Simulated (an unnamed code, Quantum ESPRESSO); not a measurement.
# Lattice dynamics of BP (F-43m) in two programs

Aim: the phonon dispersion of BP (F-43m), checked by a second program.

Method: DFT LDA, scalar-relativistic, plane waves, GBRV ultrasoft pseudopotentials, in Quantum ESPRESSO 7.5.

**What experiment says.**

For BP, zinc blende (metal-flux-grown single crystal, 100 K), “Thermal expansion coefficients of high thermal conducting BAs and BP materials” (2019, arxiv:1906.04101) gives, by single-crystal XRD (Mo K-alpha): lattice constant a (cubic a at 100 K) 4.5383 ± 0.0008 Å.

For BP, zinc blende (synthetic BP; powder or crystal not specified, 300 K), “Boron phosphide under pressure: in situ study by Raman scattering and X-ray diffraction” (2015, arxiv:1505.05714) gives, by Raman scattering, 514.5 nm, backscattering: Raman mode (TO at Gamma (T2), ambient spectrum) 794 cm⁻¹ [very weak band; the pressure fit in the same paper quotes about 797 cm-1].

## Step 1: The starting structure

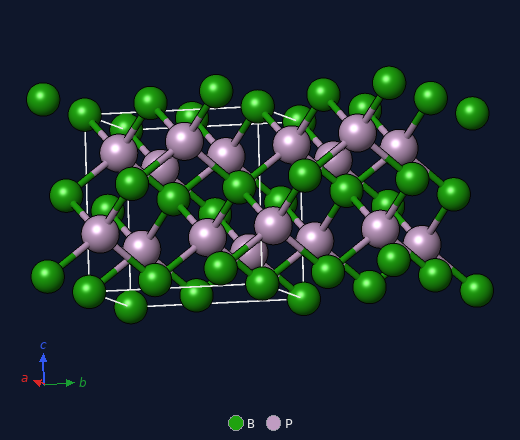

The starting structure, seen from a free direction (boron green, phosphorus pink). 2×2×1 cells are drawn. This picture shows the conventional cell, with its axes. Bonds to atoms that aren't drawn are left out. Some periodic images of atoms are drawn too.

## Step 2: A probe with smearing

A cheap run with smearing and empty bands tells whether the crystal has a gap, which decides between fixed occupations and smearing later on.

probe.in reads:

```
 &control
    calculation='scf',
    prefix='x',
    outdir='./tmp',
    pseudo_dir='./pseudo',
    tprnfor=.true.,
    tstress=.true.,
    verbosity='high',
 /
 &system
    ibrav=2,
    celldm(1)=8.57557715,
    nat=2,
    ntyp=2,
    ecutwfc=40.0,
    ecutrho=240.0,
    occupations='smearing',
    smearing='gaussian',
    degauss=0.01,
 /
 &electrons
    conv_thr=1.0d-07,
    mixing_beta=0.7,
    electron_maxstep=100,
 /
ATOMIC_SPECIES
 B      10.8100  B.upf
 P      30.9738  P.upf
ATOMIC_POSITIONS crystal
 B      0.000000000   0.000000000   0.000000000
 P      0.250000000   0.250000000   0.250000000
K_POINTS automatic
 6 6 6 0 0 0
```

The run is started by

```
OMP_NUM_THREADS=1 mpirun -n 2 pw.x -nk 2 -in probe.in > probe.out
```

The program printed:

```text
[banners, grids, parts of the stress and lines that vanish by symmetry left out]
Program PWSCF v.7.5
     bravais-lattice index     =            2
     lattice parameter (alat)  =       8.5756  a.u.
[...]
kinetic-energy cutoff     =      40.0000  Ry
     charge density cutoff     =     240.0000  Ry
     scf convergence threshold =      1.0E-07
[...]
Exchange-correlation=  SLA  PZ   NOGX NOGC
                           (   1   1   0   0   0   0   0)
[...]
24 Sym. Ops. (no inversion) found
[...]
(     0          1          0      )
                  (     0          0          1      )
[...]
(  0.0000000  1.0000000  0.0000000 )
                  (  0.0000000  0.0000000  1.0000000 )
[...]
(     1          0         -1      )
                  (     0          0         -1      )
[...]
(  0.0000000  1.0000000  0.0000000 )
[...]
(    -1          0          1      )
                  (    -1          0          0      )
[...]
(  0.0000000  0.0000000  1.0000000 )
                  (  0.0000000 -1.0000000  0.0000000 )
[...]
number of k points=    16  Gaussian smearing, width (Ry)=  0.0100
[...]
End of self-consistent calculation
[...]
the Fermi energy is     9.6417 ev
!    total energy              =     -22.00833859 Ry
[...]
convergence has been achieved in   6 iterations
[...]
atom    1 type  1   force =     0.00000000    0.00000000    0.00000000
     atom    2 type  2   force =     0.00000000    0.00000000    0.00000000
[...]
Total force =     0.000000     Total SCF correction =     0.000000
[...]
total   stress  (Ry/bohr**3)                   (kbar)     P=      -48.06
[...]
XML data file, charge density, pseudopotentials, collected wavefunctions

   JOB DONE.
```

The job ended after 2.7 s (2 MPI ranks of Arm Neoverse N1, shared host).

This step gave:

* volume per atom: 11.68 Å³
* pressure: -4.806 GPa
* gap on the k-mesh: 1.297 eV

A gap of 1.3 eV opens on this mesh, so the crystal is taken as an insulator; the start stands at -4.8 GPa.

## Step 3: Relaxation

The harmonic expansion starts where the forces on the atoms vanish, and stress shifts the frequencies, so cell and atoms are relaxed with tight thresholds.

relax.in reads:

```
 &control
    calculation='vc-relax',
    prefix='x',
    outdir='./tmp',
    pseudo_dir='./pseudo',
    tprnfor=.true.,
    tstress=.true.,
    forc_conv_thr=2.0d-05,
    etot_conv_thr=1.0d-07,
    nstep=40,
 /
 &system
    ibrav=2,
    celldm(1)=8.57557715,
    nat=2,
    ntyp=2,
    ecutwfc=40.0,
    ecutrho=240.0,
    occupations='fixed',
    nbnd=6,
 /
 &electrons
    conv_thr=1.0d-11,
    mixing_beta=0.7,
    electron_maxstep=100,
 /
 &ions
 /
 &cell
    press_conv_thr=0.1,
 /
ATOMIC_SPECIES
 B      10.8100  B.upf
 P      30.9738  P.upf
ATOMIC_POSITIONS crystal
 B      0.000000000   0.000000000   0.000000000
 P      0.250000000   0.250000000   0.250000000
K_POINTS automatic
 8 8 8 0 0 0
```

The run is started by

```
OMP_NUM_THREADS=1 mpirun -n 2 pw.x -nk 2 -in relax.in > relax.out
```

The program printed:

```text
[banners, grids, parts of the stress and lines that vanish by symmetry left out]
[banner, memory and clock lines left out]
Program PWSCF v.7.5

[...]
kinetic-energy cutoff     =      40.0000  Ry
     charge density cutoff     =     240.0000  Ry
     scf convergence threshold =      1.0E-11
[...]
energy convergence thresh.=      1.0E-07
     force convergence thresh. =      2.0E-05
     press convergence thresh. =      1.0E-01
     Exchange-correlation=  SLA  PZ   NOGX NOGC
                           (   1   1   0   0   0   0   0)
[...]
24 Sym. Ops. (no inversion) found
[...]
number of k points=    29
[...]
End of self-consistent calculation
[...]
highest occupied, lowest unoccupied level (ev):     9.0145   10.2288
!    total energy              =     -22.00947400 Ry
[...]
convergence has been achieved in  15 iterations
[...]
atom    1 type  1   force =     0.00000000   -0.00000000    0.00000000
     atom    2 type  2   force =     0.00000000    0.00000000   -0.00000000
     Total force =     0.000000     Total SCF correction =     0.000000
[...]
total   stress  (Ry/bohr**3)                   (kbar)     P=      -49.18
[...]
number of bfgs steps    =   0
[...]
CELL_PARAMETERS (alat=  8.57557715)
[...]
ATOMIC_POSITIONS (crystal)
B                0.0000000000        0.0000000000       -0.0000000000
P                0.2500000000        0.2500000000        0.2500000000
[...]
New effective cutoffs (rho, wfc):  241.84   40.67
[...]
End of self-consistent calculation
[...]
highest occupied, lowest unoccupied level (ev):     9.3577   10.5459
!    total energy              =     -22.01024360 Ry
[...]
convergence has been achieved in   9 iterations
[...]
atom    1 type  1   force =    -0.00000000   -0.00000000    0.00000000
     atom    2 type  2   force =    -0.00000000   -0.00000000   -0.00000000
     Total force =     0.000000     Total SCF correction =     0.000000
[...]
total   stress  (Ry/bohr**3)                   (kbar)     P=       -7.75
[...]
number of bfgs steps    =   1
[...]
CELL_PARAMETERS (alat=  8.57557715)
[...]
ATOMIC_POSITIONS (crystal)
B                0.0000000000       -0.0000000000       -0.0000000000
P                0.2500000000        0.2500000000        0.2500000000
[...]
New effective cutoffs (rho, wfc):  242.59   40.80
[...]
End of self-consistent calculation
[...]
highest occupied, lowest unoccupied level (ev):     9.4216   10.6050
!    total energy              =     -22.01026163 Ry
[...]
convergence has been achieved in   9 iterations
[...]
atom    1 type  1   force =     0.00000000    0.00000000   -0.00000000
     atom    2 type  2   force =    -0.00000000    0.00000000   -0.00000000
     Total force =     0.000000     Total SCF correction =     0.000000
[...]
total   stress  (Ry/bohr**3)                   (kbar)     P=        0.33
[...]
number of bfgs steps    =   2
[...]
CELL_PARAMETERS (alat=  8.57557715)
[...]
ATOMIC_POSITIONS (crystal)
B               -0.0000000000        0.0000000000       -0.0000000000
P                0.2500000000        0.2500000000        0.2500000000
[...]
New effective cutoffs (rho, wfc):  242.56   40.79
[...]
End of self-consistent calculation
[...]
highest occupied, lowest unoccupied level (ev):     9.4190   10.6026
!    total energy              =     -22.01026166 Ry
[...]
convergence has been achieved in   6 iterations
[...]
atom    1 type  1   force =     0.00000000    0.00000000    0.00000000
     atom    2 type  2   force =     0.00000000    0.00000000    0.00000000
     Total force =     0.000000     Total SCF correction =     0.000000
[...]
total   stress  (Ry/bohr**3)                   (kbar)     P=       -0.00
[...]
bfgs converged in   4 scf cycles and   3 bfgs steps
[...]
End of BFGS Geometry Optimization
     Final enthalpy           =     -22.0102616588 Ry
     File ./tmp/x.bfgs deleted, as requested
[...]
CELL_PARAMETERS (alat=  8.57557715)
[...]
ATOMIC_POSITIONS (crystal)
B               -0.0000000000        0.0000000000       -0.0000000000
P                0.2500000000        0.2500000000        0.2500000000
[...]
Final scf calculation at the relaxed structure.
[...]
kinetic-energy cutoff     =      40.0000  Ry
     charge density cutoff     =     240.0000  Ry
     scf convergence threshold =      1.0E-13
[...]
press convergence thresh. =      1.0E-01
     Exchange-correlation=  SLA  PZ   NOGX NOGC
                           (   1   1   0   0   0   0   0)
[...]
24 Sym. Ops. (no inversion) found
[...]
number of k points=    29
[...]
c_bands:  1 eigenvalues not converged
     c_bands:  1 eigenvalues not converged
     c_bands:  1 eigenvalues not converged
[...]
End of self-consistent calculation
[...]
highest occupied, lowest unoccupied level (ev):     9.4190   10.6027
!    total energy              =     -22.01025187 Ry
[...]
convergence has been achieved in  11 iterations
[...]
atom    1 type  1   force =     0.00000000   -0.00000000    0.00000000
     atom    2 type  2   force =     0.00000000    0.00000000    0.00000000
     Total force =     0.000000     Total SCF correction =     0.000000
[...]
total   stress  (Ry/bohr**3)                   (kbar)     P=       -0.10
[...]
XML data file, charge density, pseudopotentials, collected wavefunctions
```

Run time: 15 s. Hardware: 2 MPI ranks.

Relaxation path:

| step | energy less that of the first step (eV) | largest force (eV/Å) | pressure (GPa) | volume (Å³) |
| --- | --- | --- | --- | --- |
| 1 | 0.0000 | 0.0000 | -4.92 | 23.36 |
| 2 | -0.0105 | 0.0000 | -0.78 | 22.78 |
| 3 | -0.0107 | 0.0000 | 0.03 | 22.68 |
| 4 | -0.0107 | 0.0000 | 0.00 | 22.68 |
| 5 | -0.0106 | 0.0000 | -0.01 | 22.68 |

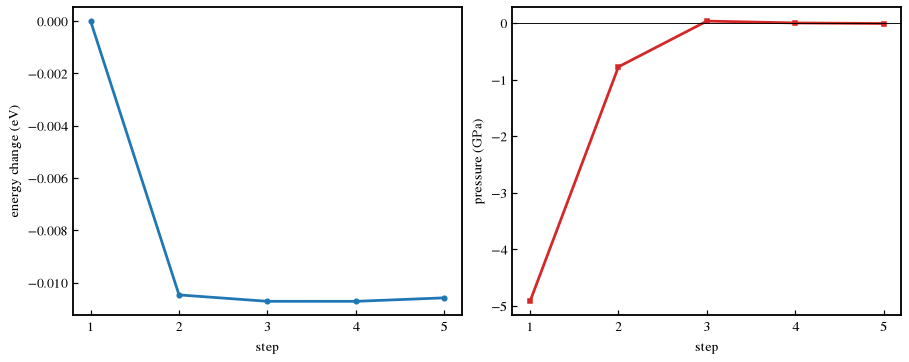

Energy and pressure along the relaxation.

| conventional cell, symmetrised | before | after | change |
| --- | --- | --- | --- |
| a (Å) | 4.538 | 4.493 | -1.0 % |
| b (Å) | 4.538 | 4.493 | -1.0 % |
| c (Å) | 4.538 | 4.493 | -1.0 % |
| volume (Å³/atom) | 11.68 | 11.34 | -2.9 % |

Final coordinates:

```cif
data_structure
_symmetry_space_group_name_H-M 'P 1'
_symmetry_Int_Tables_number 1
_cell_length_a 3.1773
_cell_length_b 3.1773
_cell_length_c 3.1773
_cell_angle_alpha 60.000
_cell_angle_beta 60.000
_cell_angle_gamma 60.000
_cell_volume 22.68
loop_
_atom_site_label
_atom_site_type_symbol
_atom_site_fract_x
_atom_site_fract_y
_atom_site_fract_z
_atom_site_occupancy
B1 B 0.00000 0.00000 0.00000 1
P2 P 0.25000 0.25000 0.25000 1
```

The last row of the table of steps is pw.x's closing run on a basis chosen anew for the final cell, so its energy can jump.

This step gave:

```
volume per atom   : 11.34 Å³
pressure          : -0.01 GPa
gap on the k-mesh : 1.184 eV
```

The volume changes by -2.9 % from the cell with which this run began.

## Step 4: Self-consistent run for the response

The response is built on this ground state, so it is converged far tighter than an energy would need. With a gap, occupations are fixed, which also allows the response to an electric field.

scf.in reads:

```
 &control
    calculation='scf',
    prefix='x',
    outdir='./tmp',
    pseudo_dir='./pseudo',
    tprnfor=.true.,
    tstress=.true.,
 /
 &system
    ibrav=2,
    celldm(1)=8.49129658,
    nat=2,
    ntyp=2,
    ecutwfc=40.0,
    ecutrho=240.0,
    occupations='fixed',
    nbnd=6,
 /
 &electrons
    conv_thr=1.0d-12,
    mixing_beta=0.7,
    electron_maxstep=100,
 /
ATOMIC_SPECIES
 B      10.8100  B.upf
 P      30.9738  P.upf
ATOMIC_POSITIONS crystal
 B      0.000000000   0.000000000   0.000000000
 P      0.250000000   0.250000000   0.250000000
K_POINTS automatic
 8 8 8 0 0 0
```

The run is started by

```
OMP_NUM_THREADS=1 mpirun -n 2 pw.x -nk 2 -in scf.in > scf.out
```

The program printed:

```text
[banners, grids, parts of the stress and lines that vanish by symmetry left out]
[banner, memory and clock lines left out]
Program PWSCF v.7.5

[...]
kinetic-energy cutoff     =      40.0000  Ry
     charge density cutoff     =     240.0000  Ry
     scf convergence threshold =      1.0E-12
[...]
Exchange-correlation=  SLA  PZ   NOGX NOGC
                           (   1   1   0   0   0   0   0)
[...]
24 Sym. Ops. (no inversion) found
[...]
number of k points=    29
[...]
End of self-consistent calculation
[...]
highest occupied, lowest unoccupied level (ev):     9.4190   10.6027
!    total energy              =     -22.01025187 Ry
[...]
convergence has been achieved in  15 iterations
[...]
atom    1 type  1   force =    -0.00000000    0.00000000   -0.00000000
     atom    2 type  2   force =     0.00000000   -0.00000000    0.00000000
     Total force =     0.000000     Total SCF correction =     0.000000
[...]
total   stress  (Ry/bohr**3)                   (kbar)     P=       -0.10
[...]
XML data file, charge density, pseudopotentials, collected wavefunctions
```

Run time: 4.8 s. Hardware: 2 MPI ranks.

The cell stands at -0.01 GPa, close enough for phonons.

(Part 1 of 4 ends here.)

[Host names and launcher messages were left out of these logs when they were recorded.]

[Logs are printed without paths, hosts, clocks, repeated set-up lines and the standing remarks that a program may print on its own settings, such as how far it seeks lower states.]

[Hosts, paths, dates, database ids (printed as entryN), source tags and the programs' standing remarks are cut or masked in the printed files.]
